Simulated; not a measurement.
**Single-point calculation, with input and output: EuGe$_{3}$Pt**

EuGe$_{3}$Pt (I4mm, 5 atoms in the cell), computed with DFT PBE, scalar-relativistic, plane waves, PAW, spin-polarised.

The structure derives from an entry of the Crystallography Open Database. Figures and captions count atoms from 1; the log counts them from 0 in places.

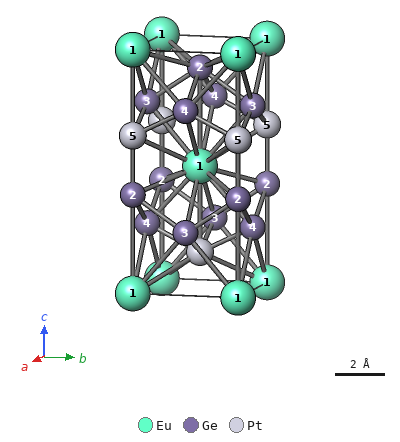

*The structure as given in the input (ball-and-stick view of the cell 2 times as large as that of the calculation, set on its symmetry axes, seen slightly off an axis; atoms are numbered from 1 in the order of the input). An atom can appear more than once, as a periodic image.*

Input file
```yaml
crystal:
  lattice:
    - [-2.23906442, 2.23906442, 5.04796579]
    - [2.23906442, -2.23906442, 5.04796579]
    - [2.23906442, 2.23906442, -5.04796579]
  atoms:
    - { symbol: Eu, position: [0.0, 0.0, 0.0], spin: 7.0 }
    - { symbol: Ge, position: [0.4045, 0.4045, 0.0] }
    - { symbol: Ge, position: [0.75688, 0.25688, 0.5] }
    - { symbol: Ge, position: [0.25688, 0.75688, 0.5] }
    - { symbol: Pt, position: [0.64751, 0.64751, 0.0] }
basis:
  ecutwfc: 420
kpoints:
  mp_grid: { grid: [6, 6, 6] }
hamiltonian:
  xc: pbe
scf:
  occupations: { method: gaussian, width: 0.1 }
  lower_state_search: "off"
output:
  forces: true
  stress: true
  eigenvalues: true
  populations: true
  hubbard: { sites: [{ species: Eu, l: f }] }
magnetization:
  spin_polarized: true
```

Run on 8 threads of Arm Neoverse V1, 24 GiB of memory available, shared host.

Launch command:
```bash
dft run input.yaml --threads 8 --pin off --max-ram 14336MiB --backend cpu --events-out ev --progress --plain --runs-dir out
```

What the program printed
```
Eu: projections on atomic orbitals take those of the free atom [Kr 4d10] 4f7 5s2 5p6 5d0 6s2, of charge +0.00 (hamiltonian.pseudopotentials.projection_atoms); the dataset's partial waves leave at most 1.0e-3 of an orbital's norm unspanned inside its sphere
Engine: dft, aarch64-unknown-linux-gnu
Pseudopotentials: kind: paw
Pseudopotential: Eu, paw, valence charge 17, recommended cutoff 420 eV (normal), Eu.paw
Pseudopotential: Ge, paw, valence charge 14, recommended cutoff 420 eV (normal), Ge.paw
Pseudopotential: Pt, paw, valence charge 18, recommended cutoff 420 eV (normal), Pt.paw
Functional definition: PBE
  parameter kappa = 0.804
  parameter beta = 0.06672455060314922
  exchange = pbe_x(kappa = kappa, mu = beta*pi^2/3)
  correlation = pbe_c(beta = beta)
Crystal: 5 atoms, lattice volume = 101.230 Å³
Basis set: ecut = 420 eV, 1985 PW (Γ), exchange–correlation on 80×80×80 points (8 copies of the dense FFT grid, shifted against one another)
Bands: 51, of which v1, the nominal top of the filled ones, is band 39 counted from 1 (38 counted from 0)
Symmetry: 8 space group operations
Space group: I4mm (ITA 107), of the structure as read, at distance tolerance 4.7e-5 Å
Magnetic group: BNS 107.227 (UNI 887), of the structure as read, at distance tolerance 4.7e-5 Å
k-points: 30 of 216 (time reversal used)
Non-local potential: Eu, projectors of the file, l = 0: 3, l = 1: 2, l = 2: 2, l = 3: 3
Non-local potential: Ge, projectors of the file, l = 0: 2, l = 1: 2, l = 2: 3, l = 3: 1
Non-local potential: Pt, projectors of the file, l = 0: 3, l = 1: 2, l = 2: 2, l = 3: 1
PAW form: soft (Blöchl's): semilocal exchange-correlation on the pseudo side does not see the compensation charge
PAW one-centre angular grid: Eu, 590 points (default); XC on 64 Gauss nodes
PAW one-centre angular grid: Ge, 590 points (default); XC on 64 Gauss nodes
PAW one-centre angular grid: Pt, 590 points (default); XC on 64 Gauss nodes
Initial density: superposition of atomic densities (chi_scale 0.1, normalization cell)
Starting moments: Σ|m| = 7 μB on 1 of 5 sites
Initial wavefunctions: pseudopotential atomic-orbital guess
Functional: x = pbe(κ = 0.804, μ = 0.2195149727645171), c = pbe(β = 0.06672455060314922)
SCF iter   1: F=—  HF=-34176.537685 eV  |F-HF|=—  |Δ(HF+E_count)|=         —  Δρ=2.05e-1 (↑2.05e-1 ↓1.52e-1)  dr2=8.94e0  dr2_m=2.86e1  M=7.181 μB ∫|m|=7.443 μB  β_m=1.00  ethr=3.10e-3  ⟨swp⟩=6.3  Hψ=10286  notcnv=0
preconditioner: auto → Kerker (q_TF=auto, 2.607 Å⁻¹)  [metal: Δε(μ)=0.049 eV  Ē_g=17.112 eV  σ=0.100 eV  W_gap=0.26  n_scr=32 (ndim 8)  ℏωp=30.2 eV  f_vac=0.000  D(μ)=1.87/eV (n_scr^D=10)]
spin=Collinear: Kerker preconditioning applied to the charge; magnetization (m = ρ↑ − ρ↓) channel mixes plain (no charge-response kernel on spin).
SCF iter   2: F=—  HF=-34169.401153 eV  |F-HF|=—  |Δ(HF+E_count)|=    7.14e0  Δρ=3.01e-2 (↑3.01e-2 ↓2.26e-2)  dr2=9.34e-1  dr2_m=4.36e-1  M=6.925 μB ∫|m|=7.156 μB  β_m=1.00  ethr=3.10e-3  ⟨swp⟩=3.0  Hψ=7625  notcnv=0  defer=197
SCF iter   3: F=—  HF=-34171.745510 eV  |F-HF|=—  |Δ(HF+E_count)|=    2.34e0  Δρ=8.98e-3 (↑8.98e-3 ↓7.67e-3)  dr2=1.74e-1  dr2_m=5.94e-3  M=6.851 μB ∫|m|=7.049 μB  β_m=0.30  ethr=1.21e-3  ⟨swp⟩=2.6  Hψ=5295  notcnv=0  defer=217
SCF iter   4: F=—  HF=-34175.057908 eV  |F-HF|=—  |Δ(HF+E_count)|=    3.31e0  Δρ=6.50e-3 (↑5.21e-3 ↓6.50e-3)  dr2=8.57e-2  dr2_m=1.10e-2  M=6.830 μB ∫|m|=7.016 μB  β_m=0.30  ethr=2.25e-4  ⟨swp⟩=2.4  Hψ=5802  notcnv=0  defer=215
SCF iter   5: F=—  HF=-34176.445415 eV  |F-HF|=—  |Δ(HF+E_count)|=    1.39e0  Δρ=2.71e-2 (↑2.71e-2 ↓4.62e-3)  dr2=6.74e-1  dr2_m=2.13e-1  M=6.532 μB ∫|m|=6.793 μB  β_m=0.30  ethr=1.11e-4  ⟨swp⟩=2.8  Hψ=5984  notcnv=0  defer=233
SCF iter   6: F=—  HF=-34177.060846 eV  |F-HF|=—  |Δ(HF+E_count)|=   6.15e-1  Δρ=5.96e-3 (↑5.96e-3 ↓3.39e-3)  dr2=4.53e-2  dr2_m=9.64e-3  M=6.842 μB ∫|m|=7.028 μB  β_m=1.00  ethr=1.11e-4  ⟨swp⟩=2.6  Hψ=5014  notcnv=0  defer=241
SCF iter   7: F=—  HF=-34177.426028 eV  |F-HF|=—  |Δ(HF+E_count)|=   3.65e-1  Δρ=7.76e-3 (↑7.76e-3 ↓1.61e-3)  dr2=5.96e-2  dr2_m=1.81e-2  M=6.725 μB ∫|m|=6.921 μB  β_m=0.30  ethr=5.89e-5  ⟨swp⟩=2.8  Hψ=5607  notcnv=0  defer=238
SCF iter   8: F=—  HF=-34177.589041 eV  |F-HF|=—  |Δ(HF+E_count)|=   1.63e-1  Δρ=8.67e-3 (↑8.67e-3 ↓8.24e-4)  dr2=8.07e-2  dr2_m=1.90e-2  M=6.707 μB ∫|m|=6.906 μB  β_m=0.30  ethr=5.89e-5  ⟨swp⟩=2.3  Hψ=5068  notcnv=0  defer=240
SCF iter   9: F=—  HF=-34177.658851 eV  |F-HF|=—  |Δ(HF+E_count)|=   6.98e-2  Δρ=7.61e-4 (↑7.61e-4 ↓6.34e-4)  dr2=1.02e-3  dr2_m=2.89e-4  M=6.784 μB ∫|m|=6.967 μB  β_m=1.00  ethr=5.89e-5  ⟨swp⟩=2.3  Hψ=4336  notcnv=0  defer=237
SCF iter  10: F=—  HF=-34177.697155 eV  |F-HF|=—  |Δ(HF+E_count)|=   3.83e-2  Δρ=1.65e-3 (↑1.65e-3 ↓2.41e-4)  dr2=2.24e-3  dr2_m=7.35e-4  M=6.809 μB ∫|m|=6.989 μB  β_m=1.00  ethr=1.33e-6  ⟨swp⟩=2.2  Hψ=5058  notcnv=0  defer=235
SCF iter  11: F=—  HF=-34177.716189 eV  |F-HF|=—  |Δ(HF+E_count)|=   1.90e-2  Δρ=4.25e-4 (↑4.25e-4 ↓2.06e-4)  dr2=3.95e-4  dr2_m=2.47e-5  M=6.805 μB ∫|m|=6.985 μB  β_m=1.00  ethr=1.33e-6  ⟨swp⟩=2.0  Hψ=5196  notcnv=0  defer=235
SCF iter  12: F=—  HF=-34177.727075 eV  |F-HF|=—  |Δ(HF+E_count)|=   1.09e-2  Δρ=5.12e-4 (↑5.12e-4 ↓1.58e-4)  dr2=4.97e-4  dr2_m=3.76e-5  M=6.806 μB ∫|m|=6.986 μB  β_m=0.30  ethr=5.13e-7  ⟨swp⟩=2.1  Hψ=4129  notcnv=0  defer=235
Mixer restart at iter 12: flushing history
spin-set hold released at iteration 12 (site moments contracting): the magnetisation degrees of freedom join the quasi-Newton model from the next iteration; the mixer history was flushed
SCF iter  13: F=—  HF=-34177.732035 eV  |F-HF|=—  |Δ(HF+E_count)|=   4.96e-3  Δρ=5.59e-4 (↑5.59e-4 ↓1.81e-4)  dr2=1.35e-4  dr2_m=1.25e-4  M=6.798 μB ∫|m|=6.978 μB  β_m=0.48  ethr=5.13e-7  ⟨swp⟩=2.0  Hψ=5079  notcnv=0  defer=235
SCF iter  14: F=—  HF=-34177.737474 eV  |F-HF|=—  |Δ(HF+E_count)|=   5.44e-3  Δρ=2.85e-3 (↑2.85e-3 ↓2.54e-4)  dr2=9.53e-3  dr2_m=1.73e-3  M=6.825 μB ∫|m|=7.003 μB  β_m=0.26  ethr=1.75e-7  ⟨swp⟩=2.8  Hψ=5652  notcnv=0  defer=235  recentre
SCF iter  15: F=—  HF=-34177.736619 eV  |F-HF|=—  |Δ(HF+E_count)|=   8.55e-4  Δρ=4.94e-4 (↑4.94e-4 ↓1.46e-4)  dr2=1.21e-4  dr2_m=9.34e-5  M=6.798 μB ∫|m|=6.978 μB  β_m=0.61  ethr=1.75e-7  ⟨swp⟩=2.5  Hψ=5283  notcnv=0  defer=232
SCF iter  16: F=—  HF=-34177.737082 eV  |F-HF|=—  |Δ(HF+E_count)|=   4.63e-4  Δρ=3.35e-4 (↑3.35e-4 ↓4.72e-5)  dr2=9.16e-5  dr2_m=3.26e-5  M=6.798 μB ∫|m|=6.978 μB  β_m=0.80  ethr=1.58e-7  ⟨swp⟩=2.0  Hψ=4754  notcnv=0  defer=241
SCF iter  17: F=—  HF=-34177.737083 eV  |F-HF|=—  |Δ(HF+E_count)|=   1.05e-6  Δρ=7.81e-6 (↑7.81e-6 ↓5.66e-6)  dr2=7.16e-8  dr2_m=3.36e-8  M=6.801 μB ∫|m|=6.980 μB  β_m=0.79  ethr=1.19e-7  ⟨swp⟩=1.9  Hψ=3208  notcnv=0  defer=245
SCF iter  18: F=—  HF=-34177.737083 eV  |F-HF|=—  |Δ(HF+E_count)|=   9.02e-8  Δρ=1.28e-5 (↑1.28e-5 ↓2.78e-6)  dr2=2.01e-7  dr2_m=3.34e-8  M=6.801 μB ∫|m|=6.980 μB  β_m=0.79  ethr=9.30e-11  ⟨swp⟩=11.7  Hψ=14689  notcnv=0
SCF iter  19: F=-34177.737083 eV  HF=-34177.737083 eV  |F-HF|=7.51e-9  |Δ(HF+E_count)|=   3.41e-9  Δρ=1.29e-6 (↑1.17e-6 ↓1.29e-6)  dr2=1.15e-8  dr2_m=3.96e-11  M=6.801 μB ∫|m|=6.980 μB  ethr=9.30e-11  ⟨swp⟩=2.7  Hψ=9703  notcnv=0
SCF 1 converged in 19 iterations: F = -34177.737083 eV  dr2 = 1.15e-8
  greatest PAW one-centre occupation: 1.000 electrons in one spin orbital (limit 2), on the Pt atom at site 4 (counted from 0), in its partial waves of l = 0
```

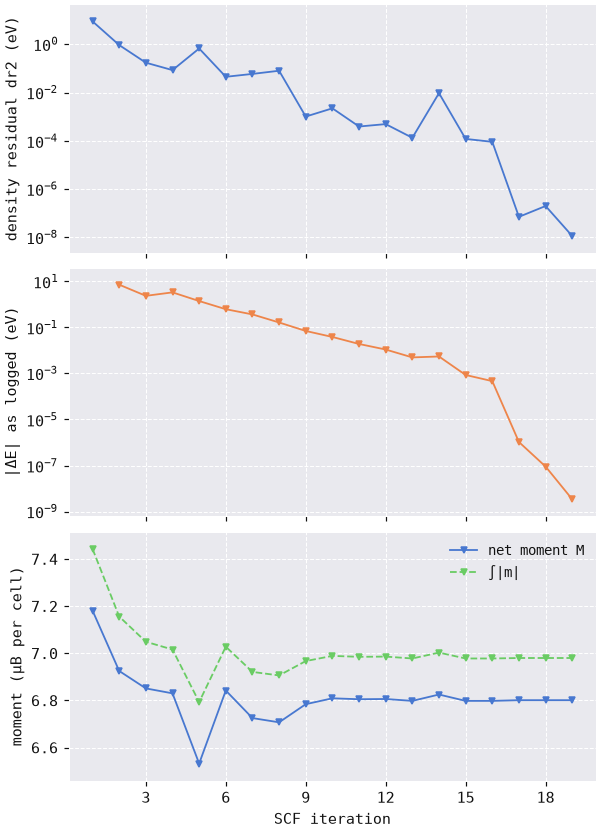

*Convergence of the self-consistent field: density residual dr2, size of the energy change and magnetic moment against the SCF iteration.*

The residual falls unevenly and jumps up by a factor of two or more 4 times on the way down. The net moment goes from 7.2 to 6.8 μB per cell.

```
SCF converged after 19 iterations
Magnetization: 6.8006 μB (41.9003 up, 35.0997 down)
Absolute magnetization: 6.9806 μB (∫|ρ↑−ρ↓|, with the PAW one-centre terms)
Spin contamination: 0.1184 ħ² per cell (⟨S²⟩ above its minimum at these occupations)
Per-site moments (μB) at R_I (Å): [(6.747776554639505, 1.3653953311216507), (-0.008702198778606108, 1.0120325874680178), (-0.012339938070161838, 1.0298175915208239), (-0.012339938070161973, 1.0298175915208239), (-0.016514492227976112, 1.0120325874680178)]
Free energy (F): -34177.737083 eV
Harris-Foulkes:  -34177.737083 eV  (|F-HF|=7.51e-9)
Internal energy: -34177.725545 eV  (E = F + TS)
E sigma→0 (E₀):  -34177.731314 eV
Entropy (-TS):   -0.011538 eV (-2.308 meV/atom)
Fermi energy:    13.726751 eV
--- Per-component energies (eV) ---
  E_band       = -513.938006
  E_kinetic    = 1327.679702
  E_local      = -10403.732181  (includes V_loc(G=0)·N_el)
  E_nonlocal   = 1920.110840
  E_hartree    = 4394.020955
  E_xc         = -669.932241
  E_vxc        = -705.107714  (∫ρ·V_xc dr)
  E_paw        = -21896.372034  (= ΣΔE_a)
  E_vpaw       = -1440.926374  (= ΣTr[D̂ρ^β])
  E_aug_tail   = 0.001208  (compensation charges beyond the density's cutoff)
  E_ewald      = -8849.501795
  E_smearing   = -0.011538  (= −TS)
  E_closure    = 0.000000  (closes the sum)
  Σ components = -34177.737083   (vs F -34177.737083, Δ=0.00e0)
--- Forces (eV/Å), atoms counted from 1 ---
  atom   1  Eu    -0.00000000     0.00000000    -0.05267645
  atom   2  Ge     0.00000000    -0.00000000     0.07171460
  atom   3  Ge     0.00000000    -0.00000000     0.01964046
  atom   4  Ge    -0.00000000     0.00000000     0.01964046
  atom   5  Pt    -0.00000000     0.00000000    -0.05833900
  max |Σ_I F_I| component: 1.99e-5 eV/Å
--- Stress (GPa, compression-positive) ---
        1.840127       0.000000       0.000000
        0.000000       1.840127      -0.000000
        0.000000      -0.000000       1.121213
  P = ⅓ Tr σ = 1.6005 GPa (16.005 kbar)
--- Band table (eV; the first three rows and the last of 60) ---
  k-point 0 ↑: bands = ["-85.2672", "-39.5051", "-39.5041", "-39.5041", "-27.6528", "-11.0678", "-11.0641", "-11.0345", "-11.0316", "-11.0316", "-10.9655", "-10.9650", "-10.9485", "-10.9485", "-10.9404", "-10.8740", "-10.8564", "-10.8448", "-10.8288", "-10.8288", "-6.4618", "-6.3798", "-6.3798", "1.4443", "6.1590", "6.2886", "8.4229", "8.4229", "9.5032", "10.0145", "10.3346", "10.3927", "11.6548", "11.6548", "13.0972", "13.0972", "13.3491", "13.3491", "13.3656", "13.3996", "13.4121", "14.2265", "14.2265", "14.3727", "14.5220", "16.8076", "17.6077", "17.6417", "17.6417", "17.8308", "18.7194"]
  k-point 1 ↑: bands = ["-85.2672", "-39.5051", "-39.5042", "-39.5042", "-27.6520", "-11.0679", "-11.0517", "-11.0408", "-11.0334", "-11.0266", "-10.9780", "-10.9592", "-10.9565", "-10.9488", "-10.9376", "-10.8732", "-10.8545", "-10.8490", "-10.8278", "-10.8272", "-6.4572", "-6.4011", "-6.3962", "1.8601", "5.6012", "6.2257", "8.0927", "8.5966", "9.6965", "9.8552", "10.1516", "10.7025", "11.8108", "12.2223", "12.2460", "12.8128", "13.3377", "13.3450", "13.3789", "13.3799", "13.4173", "13.4496", "13.5357", "15.1343", "15.8544", "16.1821", "17.0932", "17.4945", "17.9895", "18.7561", "18.8373"]
  k-point 2 ↑: bands = ["-85.2671", "-39.5049", "-39.5045", "-39.5045", "-27.6503", "-11.0650", "-11.0547", "-11.0363", "-11.0277", "-11.0224", "-11.0036", "-10.9711", "-10.9475", "-10.9443", "-10.9347", "-10.8728", "-10.8519", "-10.8456", "-10.8305", "-10.8272", "-6.4502", "-6.4351", "-6.4292", "2.9776", "4.8500", "5.7383", "7.7969", "8.9708", "9.0570", "9.6973", "9.9992", "10.6908", "11.3156", "11.3741", "11.7853", "13.3160", "13.3329", "13.3356", "13.3578", "13.3599", "13.3855", "13.3992", "15.2532", "15.4870", "16.1211", "17.3139", "17.3800", "17.8114", "17.8330", "18.8129", "18.8371"]
  k-point 29 ↓: bands = ["-85.2749", "-39.5164", "-39.5124", "-39.5124", "-24.6107", "-11.0712", "-11.0675", "-11.0369", "-11.0345", "-11.0345", "-10.9689", "-10.9654", "-10.9515", "-10.9515", "-10.9449", "-10.8761", "-10.8588", "-10.8474", "-10.8310", "-10.8310", "-4.2825", "-4.1254", "-4.1254", "2.1214", "4.9493", "5.9917", "8.7836", "8.7981", "8.7981", "10.0334", "10.7832", "10.7832", "11.0538", "13.0261", "15.3421", "15.3421", "15.5760", "15.6335", "16.0544", "16.5869", "16.5922", "16.5922", "17.3240", "17.7013", "17.7068", "17.7068", "18.0795", "18.1554", "18.1554", "18.5146", "18.9547"]
--- Löwdin populations: 5 sites ---
  site symbol       q [e]    m [muB]
     0     Eu     16.9828     6.9019
     1     Ge     14.0903    -0.0233
     2     Ge     14.0760    -0.0294
     3     Ge     14.0760    -0.0294
     4     Pt     17.5703    -0.0186
  spilling = 0.002658 (of n_electrons = 77.000000)
--- Occupation matrices: 1 shell (Löwdin-built; ε = 2.00e-2, provisional) ---
  Eu0 f_4F: site group C4v (4mm)
  Eu0 f_4F up     Tr n = 6.7982  λ = 0.949 0.962 0.962 0.975 0.975 0.988 0.988  [7× z3 0.14 E(0.57)]
  Eu0 f_4F dn     Tr n = 0.0371  λ = 0.003 0.003 0.006 0.006 0.006 0.007 0.007  [7× z3 0.14 E(0.57)]
  Tr n, λ and their labels are of the run-group-symmetrised matrices; stabiliser: 8 of 16 elements of G0×{1,Θ} (closed), max defect 4.0e-15 at τ = 4.2e-3
```

File populations.tsv
```
# site	symbol	l	j	q_up	q_dn
# orbitals = lowdin
# n_electrons = 77.000000
# spilling = 0.002658
# projection_atom_Eu: [Kr 4d10] 4f7 5s2 5p6 5d0 6s2
0	Eu	0_5S	-	0.977763	0.981566
0	Eu	0_6S	-	0.197011	0.178677
0	Eu	1_5P	-	2.990514	2.985758
0	Eu	2_5D	-	0.978835	0.857312
0	Eu	3_4F	-	6.798219	0.037104
1	Ge	0_4S	-	0.693543	0.697544
1	Ge	1_4P	-	1.341380	1.360726
1	Ge	2_3D	-	4.998587	4.998535
2	Ge	0_4S	-	0.731238	0.735378
2	Ge	1_4P	-	1.293183	1.318525
2	Ge	2_3D	-	4.998848	4.998802
3	Ge	0_4S	-	0.731238	0.735378
3	Ge	1_4P	-	1.293183	1.318525
3	Ge	2_3D	-	4.998848	4.998802
4	Pt	0_5S	-	0.976445	0.976235
4	Pt	0_6S	-	0.343114	0.348487
4	Pt	1_5P	-	2.993413	2.993538
4	Pt	2_5D	-	4.462865	4.476190
```

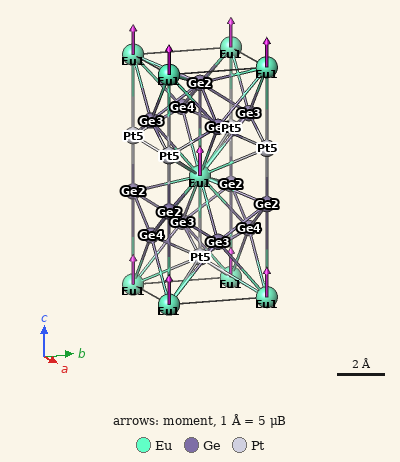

*Magnetic moments of the sites as pink arrows (ball-and-stick view of the cell 2 times as large as that of the calculation, set on its symmetry axes, seen slightly off an axis; atoms are numbered from 1 in the order of the input); small moments hardly show. The run is collinear, so the axis drawn is arbitrary.*

Site moments: Eu1 (6.75 μB). They are counted near the atoms and needn't add up to the moment of the cell.

Summary

| quantity | value |
| --- | --- |
| outcome | converged |
| space group (tolerance 0.01 Å) | I4mm (107) |
| electrons treated | 77 |
| free energy | −34177.7371 eV |
| Fermi energy | 13.727 eV |
| gap on the k-point mesh | none (metallic) |
| net moment of the cell | 6.80 μB |
| integrated absolute moment | 6.98 μB |
| pressure | 1.60 GPa |
| largest force (length of the vector) | 0.072 eV/Å |
| wall time | 11 s (CPU time 82 s) |
| peak memory | 0.71 GiB |

Remarks

The electronic state found may not be the lowest one. Spin–orbit coupling is left out, which matters for Pt.
